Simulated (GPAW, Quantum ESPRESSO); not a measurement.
Consider YN (Fm-3m).

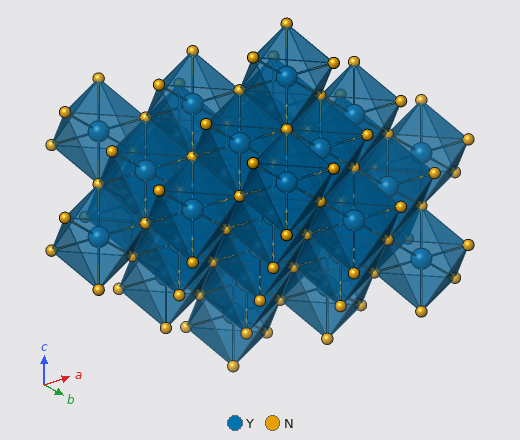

The structure (yttrium blue, nitrogen orange). 2×2×1 conventional cells are drawn. Some periodic images of atoms are drawn too.

```xyz
2
Lattice="0.0000 2.4385 2.4385 2.4385 0.0000 2.4385 2.4385 2.4385 0.0000" Properties=species:S:1:pos:R:3 pbc="T T T"
Y     0.0000    0.0000    0.0000
N     2.4385    2.4385    2.4385
```

Absorber: atom 2, with 6 Y at 2.44 Å (octahedral, site symmetry m-3m). Method: Quantum ESPRESSO XSpectra, PBE, excited-electron core hole (neutral cell), 12-atom cell with 6.0 Å between holes, 6×5×6 k points, dipole transitions, Lorentzian half width 0.3 eV up to 4 eV, rising linearly to 2.5 eV at 25 eV.

Q: Where do the maxima of the N K edge fall?

Main maxima up to 24 eV above the zero (height): 4.3 eV (2.25), 8.0 eV (1.68) and 23.1 eV (1.08). A K edge sees empty p states; the first features are N p mixed into the empty d states of the Y neighbours, and the broad ones above probably into the cations' higher empty bands. The total-energy difference is 402.83 eV. One term is added: -7.82 eV, since the hole is spin-paired here and a spin-polarised one costs that much less in the free atom (computed apart). The photon energy is then 395.01 eV. The functional leaves an error of a few eV in such absolute values.

The N K spectrum (energy from the energy zero of the input (xe0, at the border of filled and empty states); intensity scaled to a mean of 1 over the first 20 eV; the points at xe0, where the cut of filled states can leave a spike, are interpolated):

```tsv
E (eV)	intensity
-2.0	0.04
-0.5	0.11
1.0	0.65
2.5	1.32
4.0	2.16
5.5	1.41
7.0	1.37
8.5	1.56
10.0	0.99
11.5	0.91
13.0	0.68
14.5	0.60
16.0	0.49
17.5	0.51
19.0	0.64
20.5	0.82
22.0	1.02
23.5	1.07
25.0	0.88
26.5	0.69
28.0	0.60
29.5	0.56
31.0	0.56
```

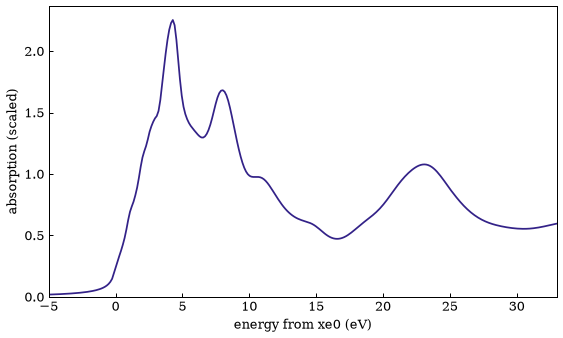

The N K edge.

The holes are only 6.0 Å apart, so the shape is probably not converged with cell size; no larger cell was run here. Lifetime broadening is put in by hand, and intensities beyond about 20 eV depend on it and on the partial waves. The structure is a published determination, not relaxed.

Wall times of the underlying runs (PBE, YN, cutoff 46 Ry), on shared hosts:

| program | run | atoms | k-mesh | core hole | hardware | wall time |
| --- | --- | --- | --- | --- | --- | --- |
| Quantum ESPRESSO's pw.x | SCF | 2 | 9×9×9 | – | 4 MPI ranks of Arm Neoverse V1 | 4.5 s |
| Quantum ESPRESSO's pw.x | SCF | 12 | 5×5×5 | XCH | 4 MPI ranks of Arm Neoverse V1 | 2.3 min |
| Quantum ESPRESSO's xspectra.x | a stored spectrum broadened anew | 12 | 6×5×6 | XCH | 1 thread of Arm Neoverse V1 | 5.2 s |

Each time is that of one step. Some steps read the files of earlier runs, which need not all be listed here.

[Banner, clock and machine lines of the logs are left out without a mark of their own.]

[Logs are printed without paths, hosts, clocks, repeated set-up lines and the standing remarks that a program may print on its own settings, such as how far it seeks lower states.]

[Hosts, paths, dates, database ids (printed as entryN), source tags and the programs' standing remarks are cut or masked in the printed files.]

[Lists of maxima count a maximum above −3 eV only where it reaches 4 % of the highest in the window and stands out from its surroundings by 2 % of it (1.5 % where it reaches 55 %); shoulders and weaker maxima are passed over, and of the rest the first, up to two pre-edge ones and the few strongest are named.]

[This study's Quantum ESPRESSO runs used version 7.5.]
